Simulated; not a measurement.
ZrRuSi: single-point calculation

The run: single-point calculation of ZrRuSi (9 atoms in the cell). Method and program: DFT r2SCAN, scalar-relativistic, plane waves, PAW, no spin polarisation.

The structure derives from an entry of the Crystallography Open Database. It belongs to a series of runs on one base structure; here: the database's cell and atoms. Figures and captions count atoms from 1; the log counts them from 0 in places.

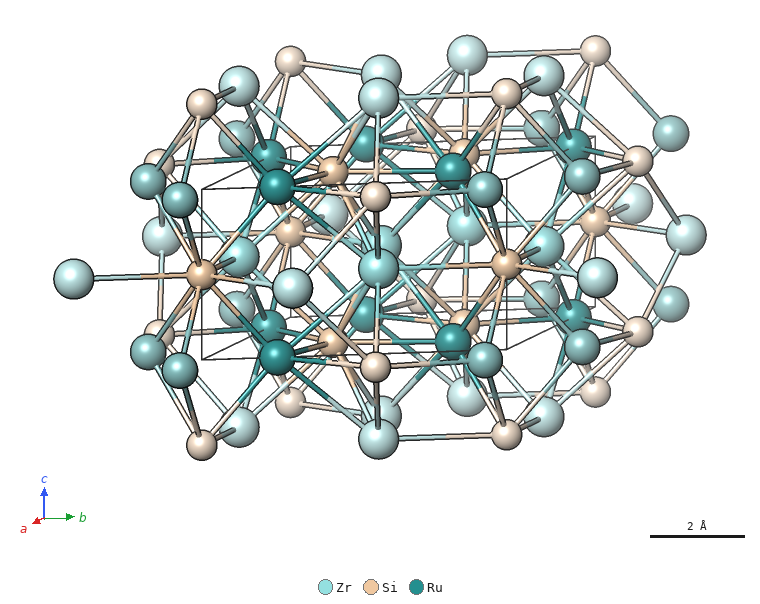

The structure (ball-and-stick view of the cell of the calculation, seen slightly off an axis; neighbours outside the cell are drawn fainter).

Input file
```yaml
crystal:
  lattice:
    - [6.6838, 0.0, 0.0]
    - [-3.3419, 5.7883405938, 0.0]
    - [0.0, 0.0, 3.6717]
  atoms:
    - { symbol: Zr, position: [0.58, 0.0, 0.5] }
    - { symbol: Zr, position: [0.42, 0.42, 0.5] }
    - { symbol: Zr, position: [0.0, 0.58, 0.5] }
    - { symbol: Si, position: [0.0, 0.0, 0.5] }
    - { symbol: Si, position: [0.3333333333, 0.6666666667, 0.0] }
    - { symbol: Si, position: [0.6666666667, 0.3333333333, 0.0] }
    - { symbol: Ru, position: [0.248, 0.0, 0.0] }
    - { symbol: Ru, position: [0.752, 0.752, 0.0] }
    - { symbol: Ru, position: [0.0, 0.248, 0.0] }
basis:
  ecutwfc: 500
kpoints:
  mp_grid: { grid: [6, 6, 10] }
hamiltonian:
  xc: r2scan
scf:
  occupations: { method: gaussian, width: 0.1 }
output:
  forces: true
  stress: true
  eigenvalues: true
  populations: true
```

Launched with:
```bash
dft run input.yaml --threads 2 --pin off --max-ram 5120MiB --backend cpu --events-out ev --progress --plain --runs-dir out
```

Output
```
Engine: dft, x86_64-unknown-linux-gnu
Pseudopotentials: kind: paw
Pseudopotential: Zr, paw, valence charge 12, recommended cutoff 500 eV (meta_gga), Zr.paw
Pseudopotential: Si, paw, valence charge 4, recommended cutoff 500 eV (meta_gga), Si.paw
Pseudopotential: Ru, paw, valence charge 16, recommended cutoff 500 eV (meta_gga), Ru.paw
Functional definition: r2SCAN
  parameter k0 = 0.174
  parameter k1 = 0.065
  parameter a1 = 4.9479
  exchange = r2scan_x(k0 = k0, k1 = k1, a1 = a1)
  correlation = r2scan_c
Crystal: 9 atoms, lattice volume = 142.051 Å³
Basis set: ecut = 500 eV, 3589 PW (Γ), exchange–correlation on 200×200×108 points (64 copies of the dense FFT grid, shifted against one another)
Bands: 58, of which v1, the nominal top of the filled ones, is band 48 counted from 1 (47 counted from 0)
Symmetry: 12 space group operations
Space group: P-62m (ITA 189), of the structure as read, at distance tolerance 5.2e-5 Å
k-points: 42 of 360 (time reversal used)
Non-local potential: Zr, projectors of the file, l = 0: 3, l = 1: 2, l = 2: 2, l = 3: 2
Non-local potential: Si, projectors of the file, l = 0: 2, l = 1: 2, l = 2: 2
Non-local potential: Ru, projectors of the file, l = 0: 3, l = 1: 2, l = 2: 2, l = 3: 1
PAW form: soft (Blöchl's): semilocal exchange-correlation on the pseudo side does not see the compensation charge
PAW frozen core: Zr, regenerated for the run's functional (the file was generated under x = pbe(κ = 0.804, μ = 0.2195149727645171), c = pbe(β = 0.06672455060314922))
PAW frozen core: Si, regenerated for the run's functional (the file was generated under x = pbe(κ = 0.804, μ = 0.2195149727645171), c = pbe(β = 0.06672455060314922))
PAW frozen core: Ru, regenerated for the run's functional (the file was generated under x = pbe(κ = 0.804, μ = 0.2195149727645171), c = pbe(β = 0.06672455060314922))
PAW one-centre angular grid: Zr, 590 points (default); XC on 160 Gauss nodes
PAW one-centre angular grid: Si, 302 points (default); XC on 160 Gauss nodes
PAW one-centre angular grid: Ru, 590 points (default); XC on 160 Gauss nodes
Initial density: superposition of atomic densities (neutral atoms: chi_scale 0, normalization atom), corrected by the library's trained network
Initial wavefunctions: pseudopotential atomic-orbital guess
Functional: x = r2scan, c = r2scan; τ floored in thin density (d = 2e-4 eV/Å³)
SCF iter   1: F=—  HF=-32183.208521 eV  |F-HF|=—  |Δ(HF+E_count)|=         —  Δρ=1.36e-2  dr2=5.65e-1  dr2_τ=9.46e-2  ethr=1.77e-3  ⟨swp⟩=6.0  Hψ=8519  notcnv=0  defer=1
preconditioner: auto → Kerker (q_TF=auto, 2.556 Å⁻¹)  [metal: Δε(μ)=0.017 eV  Ē_g=5.574 eV  σ=0.100 eV  W_gap=0.09  n_scr=44 (ndim 8)  ℏωp=21.6 eV  f_vac=0.000  D(μ)=4.50/eV (n_scr^D=32)]
SCF iter   2: F=—  HF=-32183.279333 eV  |F-HF|=—  |Δ(HF+E_count)|=   7.08e-2  Δρ=7.07e-3  dr2=5.34e-2  dr2_τ=2.17e-2  ethr=5.88e-4  ⟨swp⟩=2.9  Hψ=4168  notcnv=0  defer=95
SCF iter   3: F=—  HF=-32183.279167 eV  |F-HF|=—  |Δ(HF+E_count)|=   1.66e-4  Δρ=3.37e-3  dr2=2.63e-2  dr2_τ=8.88e-4  ethr=5.56e-5  ⟨swp⟩=2.4  Hψ=3659  notcnv=0  defer=95
SCF iter   4: F=—  HF=-32183.276246 eV  |F-HF|=—  |Δ(HF+E_count)|=   2.92e-3  Δρ=8.67e-4  dr2=7.86e-4  dr2_τ=7.23e-5  ethr=2.74e-5  ⟨swp⟩=2.7  Hψ=3972  notcnv=0  defer=95
SCF iter   5: F=—  HF=-32183.276356 eV  |F-HF|=—  |Δ(HF+E_count)|=   1.10e-4  Δρ=3.60e-4  dr2=4.63e-4  dr2_τ=2.35e-5  ethr=8.19e-7  ⟨swp⟩=2.0  Hψ=3487  notcnv=0  defer=95
SCF iter   6: F=—  HF=-32183.276344 eV  |F-HF|=—  |Δ(HF+E_count)|=   1.17e-5  Δρ=8.58e-5  dr2=2.46e-5  dr2_τ=1.96e-7  ethr=4.83e-7  ⟨swp⟩=1.8  Hψ=2600  notcnv=0  defer=95
SCF iter   7: F=—  HF=-32183.276409 eV  |F-HF|=—  |Δ(HF+E_count)|=   6.45e-5  Δρ=1.69e-5  dr2=7.55e-7  dr2_τ=1.11e-8  ethr=2.57e-8  ⟨swp⟩=2.4  Hψ=3656  notcnv=0  defer=95
SCF iter   8: F=-32183.276409 eV  HF=-32183.276409 eV  |F-HF|=1.04e-8  |Δ(HF+E_count)|=   2.01e-7  Δρ=3.68e-6  dr2=2.91e-8  dr2_τ=1.39e-9  ethr=1.04e-10  ⟨swp⟩=10.1  Hψ=10432  notcnv=0
SCF 1 converged in 8 iterations: F = -32183.276409 eV  dr2 = 2.91e-8
  greatest PAW one-centre occupation: 0.997 electrons in one spin orbital (limit 2), on the Ru atom at site 7 (counted from 0), in its partial waves of l = 1
```

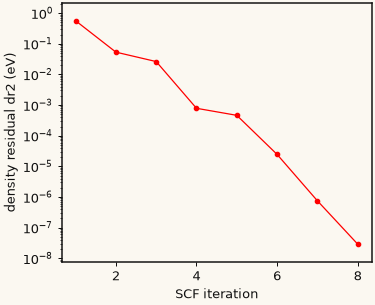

Convergence of the self-consistent field: density residual dr2 against the SCF iteration. The residual falls at every step.

```
SCF converged after 8 iterations
Free energy (F): -32183.276409 eV
Harris-Foulkes:  -32183.276409 eV  (|F-HF|=1.04e-8)
Internal energy: -32183.246038 eV  (E = F + TS)
E sigma→0 (E₀):  -32183.261224 eV
Entropy (-TS):   -0.030370 eV (-3.374 meV/atom)
Fermi energy:    16.791842 eV
--- Per-component energies (eV) ---
  E_band       = -610.734544
  E_kinetic    = 2677.699201
  E_local      = -7131.031992  (includes V_loc(G=0)·N_el)
  E_nonlocal   = 1338.818858
  E_hartree    = 2468.212741
  E_xc         = -1183.572893
  E_vxc        = -1597.322596  (∫ρ·V_xc dr)
  E_paw        = -20908.412224  (= ΣΔE_a)
  E_vpaw       = -935.875031  (= ΣTr[D̂ρ^β])
  E_aug_tail   = 0.000289  (compensation charges beyond the density's cutoff)
  E_vtau       = 100.563003  (kinetic-family band-sum trace: ∫τ·v_τ [+ j·A + Jᵃ·Aᵃ] dr)
  E_ewald      = -9443.303626
  E_core_change = -1.656391  (= ΣΔE_core)
  E_smearing   = -0.030370  (= −TS)
  E_closure    = 0.000000  (closes the sum)
  Σ components = -32183.276409   (vs F -32183.276409, Δ=0.00e0)
--- Forces (eV/Å), atoms counted from 1 ---
  atom   1  Zr     0.37562006    -0.00000000    -0.00000000
  atom   2  Zr    -0.18781003    -0.32529651     0.00000000
  atom   3  Zr    -0.18781003     0.32529651     0.00000000
  atom   4  Si     0.00000000     0.00000000    -0.00000000
  atom   5  Si    -0.00000000     0.00000000     0.00000000
  atom   6  Si    -0.00000000    -0.00000000    -0.00000000
  atom   7  Ru    -0.52084058     0.00000000     0.00000000
  atom   8  Ru     0.26042029     0.45106117    -0.00000000
  atom   9  Ru     0.26042029    -0.45106117    -0.00000000
  max |Σ_I F_I| component: 5.55e-17 eV/Å
--- Stress (GPa, compression-positive) ---
        0.042209      -0.000000      -0.000000
       -0.000000       0.042209       0.000000
       -0.000000       0.000000       2.847623
  P = ⅓ Tr σ = 0.9773 GPa (9.773 kbar)
--- Band table (eV; the first three rows and the last of 42) ---
  k-point 0: bands = ["-57.8746", "-57.8528", "-57.8528", "-33.7839", "-33.7539", "-33.7539", "-27.3586", "-27.1987", "-27.1987", "-27.0854", "-27.0854", "-27.0456", "-27.0140", "-26.9849", "-26.9849", "-11.3823", "-11.2302", "-11.2302", "-11.1291", "-11.0865", "-11.0865", "-11.0830", "-11.0059", "-11.0059", "5.9444", "7.6755", "8.6451", "11.4992", "11.4992", "11.9608", "11.9608", "12.0281", "12.5338", "13.2272", "13.2852", "13.2852", "14.0164", "14.0164", "14.2103", "14.3851", "14.3851", "14.6973", "14.6973", "15.0447", "15.0447", "16.4683", "17.0203", "17.1957", "17.1957", "17.3167", "17.3936", "18.0370", "18.0370", "18.6562", "18.6562", "19.3596", "19.4983", "19.7882"]
  k-point 1: bands = ["-57.8745", "-57.8527", "-57.8527", "-33.7830", "-33.7528", "-33.7528", "-27.3584", "-27.1989", "-27.1989", "-27.0852", "-27.0852", "-27.0454", "-27.0160", "-26.9872", "-26.9872", "-11.3791", "-11.2277", "-11.2277", "-11.1487", "-11.1021", "-11.1021", "-11.0822", "-11.0045", "-11.0045", "6.0749", "7.7362", "8.5841", "11.6070", "11.6070", "11.9901", "12.0626", "12.0626", "12.5161", "13.2488", "13.3205", "13.3205", "13.8230", "13.8230", "14.1474", "14.1474", "14.1514", "14.6838", "14.6838", "15.3527", "15.3527", "15.9815", "17.0065", "17.3318", "17.3318", "17.3790", "17.4695", "18.0223", "18.0223", "18.6462", "18.6462", "19.2488", "19.5962", "19.5962"]
  k-point 2: bands = ["-57.8743", "-57.8525", "-57.8525", "-33.7808", "-33.7499", "-33.7499", "-27.3577", "-27.1996", "-27.1996", "-27.0845", "-27.0845", "-27.0448", "-27.0212", "-26.9933", "-26.9933", "-11.3707", "-11.2211", "-11.2211", "-11.1998", "-11.1429", "-11.1429", "-11.0803", "-11.0006", "-11.0006", "6.4463", "7.8986", "8.4285", "11.8841", "11.8841", "11.8854", "12.2872", "12.2872", "12.3996", "13.2271", "13.2271", "13.3064", "13.7315", "13.7315", "13.8359", "13.8359", "13.9825", "14.7419", "14.7419", "15.3641", "15.5961", "15.5961", "16.5468", "17.4893", "17.6964", "17.7713", "17.7713", "17.8623", "17.8623", "18.6191", "18.6191", "18.8560", "19.2754", "19.2754"]
  k-point 41: bands = ["-57.8735", "-57.8519", "-57.8519", "-33.7585", "-33.7585", "-33.7429", "-27.3552", "-27.2001", "-27.2001", "-27.0853", "-27.0853", "-27.0418", "-27.0399", "-27.0067", "-27.0067", "-11.2857", "-11.2857", "-11.2550", "-11.2386", "-11.2386", "-11.1587", "-11.0707", "-11.0707", "-11.0396", "7.8677", "8.2375", "8.2375", "10.5277", "11.6320", "11.6320", "12.7616", "12.8280", "12.8280", "13.2206", "13.2206", "13.3148", "14.0141", "14.3253", "14.3253", "14.5838", "14.6594", "14.6594", "14.9154", "14.9569", "14.9569", "15.4759", "15.4759", "15.9020", "16.2611", "16.2611", "17.3747", "19.0063", "19.3698", "19.4604", "19.4604", "19.5433", "19.5433", "20.5118"]
--- Löwdin populations: 9 sites ---
  site symbol       q [e]
     0     Zr     11.5504
     1     Zr     11.5504
     2     Zr     11.5504
     3     Si      4.1202
     4     Si      4.3232
     5     Si      4.3232
     6     Ru     15.9688
     7     Ru     15.9688
     8     Ru     15.9688
  spilling = 0.007040 (of n_electrons = 96.000000)
```

File populations.tsv
```
# site	symbol	l	j	q
# orbitals = lowdin
# n_electrons = 96.000000
# spilling = 0.007040
0	Zr	0_4S	-	1.930845
0	Zr	0_5S	-	0.540041
0	Zr	1_4P	-	5.981888
0	Zr	2_4D	-	3.097581
1	Zr	0_4S	-	1.930845
1	Zr	0_5S	-	0.540041
1	Zr	1_4P	-	5.981888
1	Zr	2_4D	-	3.097581
2	Zr	0_4S	-	1.930845
2	Zr	0_5S	-	0.540041
2	Zr	1_4P	-	5.981888
2	Zr	2_4D	-	3.097581
3	Si	0_3S	-	1.224822
3	Si	1_3P	-	2.895424
4	Si	0_3S	-	1.207099
4	Si	1_3P	-	3.116150
5	Si	0_3S	-	1.207099
5	Si	1_3P	-	3.116150
6	Ru	0_4S	-	1.946570
6	Ru	0_5S	-	0.599805
6	Ru	1_4P	-	5.987745
6	Ru	2_4D	-	7.434676
7	Ru	0_4S	-	1.946570
7	Ru	0_5S	-	0.599805
7	Ru	1_4P	-	5.987745
7	Ru	2_4D	-	7.434676
8	Ru	0_4S	-	1.946570
8	Ru	0_5S	-	0.599805
8	Ru	1_4P	-	5.987745
8	Ru	2_4D	-	7.434676
```

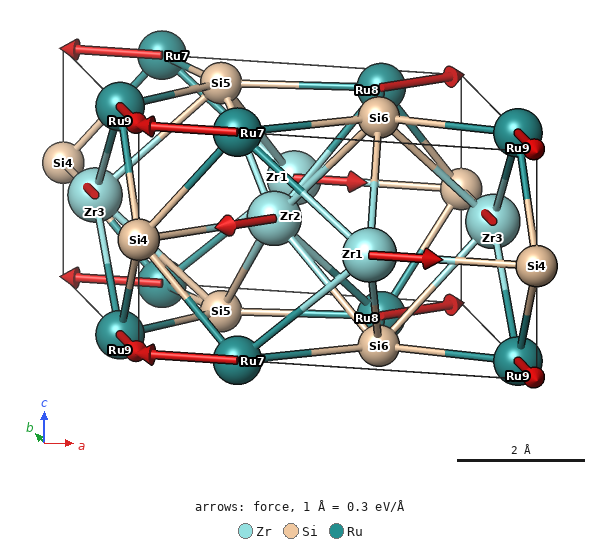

Forces on the atoms as red arrows (ball-and-stick view of the cell of the calculation, seen slightly off an axis; atoms are numbered from 1 in the order of the input). The largest act on all 3 Ru atoms (0.52 eV/Å); all 3 Zr atoms (0.38 eV/Å). The geometry is not a stationary point of this energy.

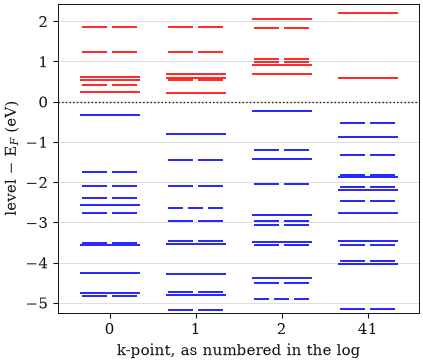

Kohn–Sham levels near the Fermi level (dotted) at the few k-points that the log prints; levels within 0.02 eV of each other stand side by side. The system is metallic on the full mesh.

Summary

| quantity | value |
| --- | --- |
| outcome | converged |
| space group (tolerance 0.01 Å) | P-62m (189) |
| electrons treated | 96 |
| free energy | −32183.2764 eV |
| Fermi energy | 16.792 eV |
| gap on the k-point mesh | none (metallic) |
| pressure | 0.98 GPa |
| largest force (length of the vector) | 0.521 eV/Å |
| hardware | 2 threads of Intel Xeon @ 2.50GHz (Skylake/Cascade Lake), 189 GiB of memory available, shared host |
| wall time | 70 s (CPU time 2.2 min) |
| peak memory | 0.83 GiB |
